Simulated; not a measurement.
# BNH (doublet): B97M-V, PBE0 over a scan of the distance B1–N2, 6-31G, part 3 of 3

Gaussian basis; 6-31G, all electrons in the functionals.

### Step 18. PBE0, 1.787 Å

The input, in.yaml:

```yaml
crystal:
  periodic: [false, false, false]
  atoms:
    - {symbol: B, position_ang: [0.000000, 0.000000, 0.204369]}
    - {symbol: N, position_ang: [0.000000, 0.000000, -1.582631]}
    - {symbol: H, position_ang: [0.000000, 0.000000, 1.378261]}
basis:
  gaussian: {orbitals: 6-31G}
magnetization: {spin_polarized: true, initial_magnetization: 1}
hamiltonian: {xc: {name: PBE0}}
output: {forces: true, orbitals: {seedname: orbitals}}
```

Command:

```
> dft run in.yaml --threads 1 --pin off --events-out ev --progress --plain --max-ram 2393MiB
```

The program printed:

```text
Functional definition: PBE0
  name "PBE0"
  cite "Adamo & Barone, J. Chem. Phys. 110, 6158 (1999) doi:10.1063/1.478522"
  cite "Perdew, Burke & Ernzerhof, Phys. Rev. Lett. 77, 3865 (1996) doi:10.1103/PhysRevLett.77.3865"
  parent pbe
  parameter a = 0.25
  parameter kappa = 0.804
  parameter beta = 0.06672455060314922
  exchange = (1 - a)*pbe_x(kappa = kappa, mu = beta*pi^2/3) + a*exact_x
  correlation = pbe_c(beta = beta)
290 factors; integrals over basis functions are off by at most 2.5e-4 eV
mean field evaluation 1: about -2168.1706 eV, gradient 2.8e1 eV
mean field evaluation 2: about -2083.9278 eV, gradient 9.8e1 eV
mean field evaluation 4: about -2172.9751 eV, gradient 1.3e0 eV
mean field evaluation 8: about -2173.0761 eV, gradient 1.0e0 eV
mean field evaluation 16: about -2173.0836 eV, gradient 1.2e-3 eV
mean field evaluation 32: about -2173.0836 eV, gradient 3.0e-2 eV
mean field -2173.08359536 eV, -79.8593491606 hartree, gradient 5.6e-6 eV, S^2 1.086287; 3 other end points of the search recorded, 0 dependent functions left out
the calculation of the forces begins
reference -2173.08360948 eV, -79.8593496792 hartree; 7, 6 occupied and 13, 14 virtual orbitals, 290 factors
Total energy: -2173.08360948 eV, -79.8593496792 hartree
Atom 0 at     0.000000     0.000000     0.204369 Å, force     0.000000    -0.000000    -7.281854 eV/Å
Atom 1 at     0.000000     0.000000    -1.582631 Å, force    -0.000000     0.000000     6.959043 eV/Å
Atom 2 at     0.000000     0.000000     1.378261 Å, force     0.000000     0.000000     0.322811 eV/Å
Dipole moment:    -0.000000    -0.000000     0.590462 e Å
```

It took 0.69 s on 1 thread of Arm Neoverse V2, shared host.

From the report: ⟨S²⟩ of the determinant 1.086 (pure doublet: 0.75).

From 1.306 Å: +62.5 kcal/mol.

### Step 19. PBE0, 2.043 Å

The input, in.yaml:

```yaml
crystal:
  periodic: [false, false, false]
  atoms:
    - {symbol: B, position_ang: [0.000000, 0.000000, 0.289703]}
    - {symbol: N, position_ang: [0.000000, 0.000000, -1.753297]}
    - {symbol: H, position_ang: [0.000000, 0.000000, 1.463595]}
basis:
  gaussian: {orbitals: 6-31G}
magnetization: {spin_polarized: true, initial_magnetization: 1}
hamiltonian: {xc: {name: PBE0}}
output: {orbitals: {seedname: orbitals}}
```

Launched as before.

The program printed (excerpt; [...] marks lines left out):

```text
Functional definition: PBE0
  name "PBE0"
  cite "Adamo & Barone, J. Chem. Phys. 110, 6158 (1999) doi:10.1063/1.478522"
  cite "Perdew, Burke & Ernzerhof, Phys. Rev. Lett. 77, 3865 (1996) doi:10.1103/PhysRevLett.77.3865"
  parent pbe
[...]
290 factors; integrals over basis functions are off by at most 2.5e-4 eV
[...]
mean field -2171.54681647 eV, -79.8028735781 hartree, gradient 1.7e-5 eV, S^2 1.535420; 3 other end points of the search recorded, 0 dependent functions left out
reference -2171.54683098 eV, -79.8028741111 hartree; 7, 6 occupied and 13, 14 virtual orbitals, 290 factors
Total energy: -2171.54683098 eV, -79.8028741111 hartree
```

Run time: 0.78 s. Hardware: 1 thread of Arm Neoverse V2, shared host.

From the report: ⟨S²⟩ of the determinant 1.535 (pure doublet: 0.75). The determinant is far from a pure spin state, so its energy mixes those of several spin states (harmless only where they are near-degenerate, as at dissociation).

From 1.306 Å: +98.0 kcal/mol.

### Step 20. PBE0, 2.440 Å

The input, in.yaml:

```yaml
crystal:
  periodic: [false, false, false]
  atoms:
    - {symbol: B, position_ang: [0.000000, 0.000000, 0.422036]}
    - {symbol: N, position_ang: [0.000000, 0.000000, -2.017964]}
    - {symbol: H, position_ang: [0.000000, 0.000000, 1.595928]}
basis:
  gaussian: {orbitals: 6-31G}
magnetization: {spin_polarized: true, initial_magnetization: 1}
hamiltonian: {xc: {name: PBE0}}
output: {orbitals: {seedname: orbitals}}
```

Same command.

The program printed (excerpt; [...] marks lines left out):

```text
Functional definition: PBE0
  name "PBE0"
  cite "Adamo & Barone, J. Chem. Phys. 110, 6158 (1999) doi:10.1063/1.478522"
  cite "Perdew, Burke & Ernzerhof, Phys. Rev. Lett. 77, 3865 (1996) doi:10.1103/PhysRevLett.77.3865"
  parent pbe
[...]
290 factors; integrals over basis functions are off by at most 2.5e-4 eV
[...]
mean field -2170.18922104 eV, -79.7529828660 hartree, gradient 2.9e-5 eV, S^2 2.225227; 2 other end points of the search recorded, 0 dependent functions left out
reference -2170.18923680 eV, -79.7529834453 hartree; 7, 6 occupied and 13, 14 virtual orbitals, 290 factors
Total energy: -2170.18923680 eV, -79.7529834453 hartree
```

It took 0.81 s on 1 thread of Arm Neoverse V2, shared host.

From the report: ⟨S²⟩ of the determinant 2.225 (pure doublet: 0.75). The determinant is far from a pure spin state, so its energy mixes those of several spin states (harmless only where they are near-degenerate, as at dissociation).

From 1.306 Å: +129.3 kcal/mol.

### Step 21. PBE0, 2.812 Å

The input, in.yaml:

```yaml
crystal:
  periodic: [false, false, false]
  atoms:
    - {symbol: B, position_ang: [0.000000, 0.000000, 0.546036]}
    - {symbol: N, position_ang: [0.000000, 0.000000, -2.265964]}
    - {symbol: H, position_ang: [0.000000, 0.000000, 1.719928]}
basis:
  gaussian: {orbitals: 6-31G}
magnetization: {spin_polarized: true, initial_magnetization: 1}
hamiltonian: {xc: {name: PBE0}}
output: {forces: true, orbitals: {seedname: orbitals}}
```

The command is unchanged.

The program printed:

```text
Functional definition: PBE0
  name "PBE0"
  cite "Adamo & Barone, J. Chem. Phys. 110, 6158 (1999) doi:10.1063/1.478522"
  cite "Perdew, Burke & Ernzerhof, Phys. Rev. Lett. 77, 3865 (1996) doi:10.1103/PhysRevLett.77.3865"
  parent pbe
  parameter a = 0.25
  parameter kappa = 0.804
  parameter beta = 0.06672455060314922
  exchange = (1 - a)*pbe_x(kappa = kappa, mu = beta*pi^2/3) + a*exact_x
  correlation = pbe_c(beta = beta)
290 factors; integrals over basis functions are off by at most 2.5e-4 eV
mean field evaluation 1: about -2154.1074 eV, gradient 4.1e1 eV
mean field evaluation 2: about -1970.1474 eV, gradient 9.6e1 eV
mean field evaluation 4: about -2166.9916 eV, gradient 1.2e1 eV
mean field evaluation 8: about -2167.9736 eV, gradient 7.3e0 eV
mean field evaluation 16: about -2169.7150 eV, gradient 4.4e-1 eV
mean field evaluation 32: about -2169.7169 eV, gradient 7.4e-5 eV
mean field -2169.71691901 eV, -79.7356260867 hartree, gradient 8.2e-5 eV, S^2 2.561702; 1 other end points of the search recorded, 0 dependent functions left out
the calculation of the forces begins
reference -2169.71693510 eV, -79.7356266779 hartree; 7, 6 occupied and 13, 14 virtual orbitals, 290 factors
Total energy: -2169.71693510 eV, -79.7356266779 hartree
Atom 0 at     0.000000     0.000000     0.546036 Å, force    -0.000000    -0.000000    -1.309154 eV/Å
Atom 1 at     0.000000     0.000000    -2.265964 Å, force     0.000000     0.000000     0.727809 eV/Å
Atom 2 at     0.000000     0.000000     1.719928 Å, force     0.000000     0.000000     0.581345 eV/Å
Dipole moment:    -0.000000     0.000000     0.132910 e Å
```

Wall time 0.57 s (1 thread of Arm Neoverse V2, shared host).

From the report: ⟨S²⟩ of the determinant 2.562 (pure doublet: 0.75). The determinant is far from a pure spin state, so its energy mixes those of several spin states (harmless only where they are near-degenerate, as at dissociation).

From 1.306 Å: +140.2 kcal/mol.

### Step 22. PBE0, 3.450 Å

The input, in.yaml:

```yaml
crystal:
  periodic: [false, false, false]
  atoms:
    - {symbol: B, position_ang: [0.000000, 0.000000, 0.758703]}
    - {symbol: N, position_ang: [0.000000, 0.000000, -2.691297]}
    - {symbol: H, position_ang: [0.000000, 0.000000, 1.932595]}
basis:
  gaussian: {orbitals: 6-31G}
magnetization: {spin_polarized: true, initial_magnetization: 1}
hamiltonian: {xc: {name: PBE0}}
output: {forces: true, orbitals: {seedname: orbitals}}
```

Launched as before.

The program printed:

```text
Functional definition: PBE0
  name "PBE0"
  cite "Adamo & Barone, J. Chem. Phys. 110, 6158 (1999) doi:10.1063/1.478522"
  cite "Perdew, Burke & Ernzerhof, Phys. Rev. Lett. 77, 3865 (1996) doi:10.1103/PhysRevLett.77.3865"
  parent pbe
  parameter a = 0.25
  parameter kappa = 0.804
  parameter beta = 0.06672455060314922
  exchange = (1 - a)*pbe_x(kappa = kappa, mu = beta*pi^2/3) + a*exact_x
  correlation = pbe_c(beta = beta)
290 factors; integrals over basis functions are off by at most 2.6e-4 eV
mean field evaluation 1: about -2142.6494 eV, gradient 4.9e1 eV
mean field evaluation 2: about -1841.2775 eV, gradient 1.0e2 eV
mean field evaluation 4: about -2167.1870 eV, gradient 4.3e0 eV
mean field evaluation 8: about -2167.3284 eV, gradient 3.0e-1 eV
mean field evaluation 16: about -2167.3300 eV, gradient 1.4e-3 eV
mean field evaluation 32: about -2168.9562 eV, gradient 6.0e-4 eV
mean field evaluation 64: about -2169.4949 eV, gradient 9.4e-5 eV
mean field -2169.49490501 eV, -79.7274672225 hartree, gradient 8.0e-6 eV, S^2 2.722885; 1 other end points of the search recorded, 0 dependent functions left out
the calculation of the forces begins
reference -2169.49492162 eV, -79.7274678331 hartree; 7, 6 occupied and 13, 14 virtual orbitals, 290 factors
Total energy: -2169.49492162 eV, -79.7274678331 hartree
Atom 0 at     0.000000     0.000000     0.758703 Å, force    -0.000000    -0.000000    -0.750569 eV/Å
Atom 1 at     0.000000     0.000000    -2.691297 Å, force     0.000000     0.000000     0.134698 eV/Å
Atom 2 at     0.000000     0.000000     1.932595 Å, force     0.000000     0.000000     0.615871 eV/Å
Dipole moment:    -0.000000     0.000000     0.058558 e Å
```

Wall time 1.5 s (1 thread of Arm Neoverse V2, shared host).

From the report: ⟨S²⟩ of the determinant 2.723 (pure doublet: 0.75). The determinant is far from a pure spin state, so its energy mixes those of several spin states (harmless only where they are near-degenerate, as at dissociation).

From 1.306 Å: +145.3 kcal/mol.

### Step 23. PBE0, 4.393 Å

The input, in.yaml:

```yaml
crystal:
  periodic: [false, false, false]
  atoms:
    - {symbol: B, position_ang: [0.000000, 0.000000, 1.073036]}
    - {symbol: N, position_ang: [0.000000, 0.000000, -3.319964]}
    - {symbol: H, position_ang: [0.000000, 0.000000, 2.246928]}
basis:
  gaussian: {orbitals: 6-31G}
magnetization: {spin_polarized: true, initial_magnetization: 1}
hamiltonian: {xc: {name: PBE0}}
output: {forces: true, orbitals: {seedname: orbitals}}
```

Same command.

The program printed:

```text
Functional definition: PBE0
  name "PBE0"
  cite "Adamo & Barone, J. Chem. Phys. 110, 6158 (1999) doi:10.1063/1.478522"
  cite "Perdew, Burke & Ernzerhof, Phys. Rev. Lett. 77, 3865 (1996) doi:10.1103/PhysRevLett.77.3865"
  parent pbe
  parameter a = 0.25
  parameter kappa = 0.804
  parameter beta = 0.06672455060314922
  exchange = (1 - a)*pbe_x(kappa = kappa, mu = beta*pi^2/3) + a*exact_x
  correlation = pbe_c(beta = beta)
290 factors; integrals over basis functions are off by at most 2.6e-4 eV
mean field evaluation 1: about -2128.4267 eV, gradient 4.8e1 eV
mean field evaluation 2: about -1808.2994 eV, gradient 1.0e2 eV
mean field evaluation 4: about -2128.5662 eV, gradient 4.5e1 eV
mean field evaluation 8: about -2168.8213 eV, gradient 2.3e0 eV
mean field evaluation 16: about -2168.8453 eV, gradient 4.5e-5 eV
mean field evaluation 32: about -2168.8945 eV, gradient 7.1e-4 eV
mean field evaluation 64: about -2169.4440 eV, gradient 7.5e-7 eV
mean field -2169.44398970 eV, -79.7255961197 hartree, gradient 7.3e-7 eV, S^2 2.750708; 2 other end points of the search recorded, 0 dependent functions left out
the calculation of the forces begins
reference -2169.44400787 eV, -79.7255967874 hartree; 7, 6 occupied and 13, 14 virtual orbitals, 290 factors
Total energy: -2169.44400787 eV, -79.7255967874 hartree
Atom 0 at     0.000000     0.000000     1.073036 Å, force     0.000000    -0.000000    -0.640206 eV/Å
Atom 1 at     0.000000     0.000000    -3.319964 Å, force    -0.000000     0.000000     0.016178 eV/Å
Atom 2 at     0.000000     0.000000     2.246928 Å, force    -0.000000     0.000000     0.624028 eV/Å
Dipole moment:     0.000000     0.000000     0.041345 e Å
```

It took 2.5 s on 1 thread of Arm Neoverse V2, shared host.

From the report: ⟨S²⟩ of the determinant 2.751 (pure doublet: 0.75). The determinant is far from a pure spin state, so its energy mixes those of several spin states (harmless only where they are near-degenerate, as at dissociation).

From 1.306 Å: +146.4 kcal/mol.

### Step 24. The comparison

The yardstick is full CI for this spin, exact in this basis with these frozen cores. It comes from earlier runs at the same points. Energies in kcal/mol, counted from 1.306 Å; blanks weren't run or aren't comparable.

| level | 1.052 Å | 1.156 Å | 1.306 Å | 1.442 Å | 1.620 Å | 1.787 Å | 2.043 Å | 2.440 Å | 2.812 Å | 3.450 Å | 4.393 Å |
| --- | --- | --- | --- | --- | --- | --- | --- | --- | --- | --- | --- |
| FCI | 75.6 | 26.3 | 0.0 | 3.0 | 24.9 | 49.8 | 82.8 | 112.4 | 122.1 | 125.8 | 126.6 |
| B97M-V | 76.4 | 28.1 | 0.0 | 6.3 | 32.6 | 61.3 | 98.0 | 131.1 | 143.0 | 149.1 | 151.0 |
| PBE0 | 73.7 | 27.1 | 0.0 | 6.9 | 34.0 | 62.5 | 98.0 | 129.3 | 140.2 | 145.3 | 146.4 |

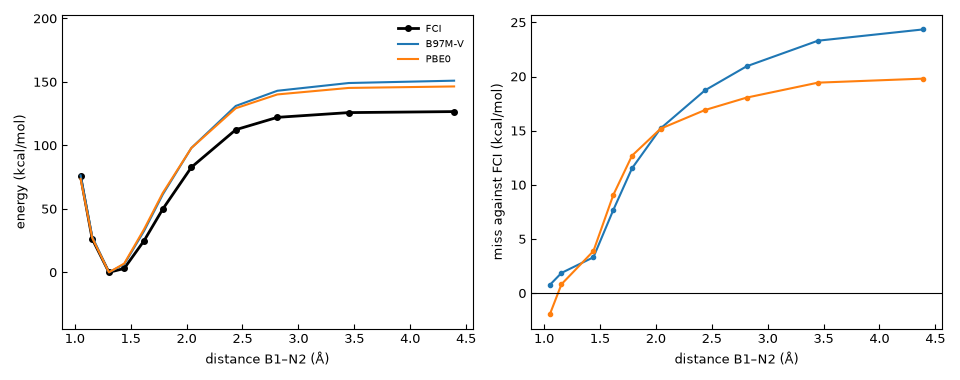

Left: the curves (the axis may cut off levels that run far away). Right: misses against FCI, in the same colours.

Largest miss and mean time a point (FCI took 1.9 min a point; shared hosts):

| level | largest miss (kcal/mol) | where | time a point |
| --- | --- | --- | --- |
| B97M-V | +24.4 | 4.393 Å | 5.9 s |
| PBE0 | +19.8 | 4.393 Å | 0.88 s |

### Step 25. Outcome

This closing draws on all 3 parts.

```
             quantity                     value
span of the FCI curve            126.6 kcal/mol
 largest miss, B97M-V  +24.4 kcal/mol (4.393 Å)
   largest miss, PBE0  +19.8 kcal/mol (4.393 Å)
```

In words: Of the functionals, PBE0 keep the smallest largest miss at the points compared (at most 19.8 kcal/mol) and B97M-V strays most (24.4 kcal/mol, at 4.393 Å). B97M-V, PBE0 clearly break the spin symmetry at some points (⟨S²⟩ up to 2.00 above the pure value), so energy there is bought with a mixed spin. Functionals and the yardstick converge differently with the basis, so part of each miss in 6-31G is the basis.
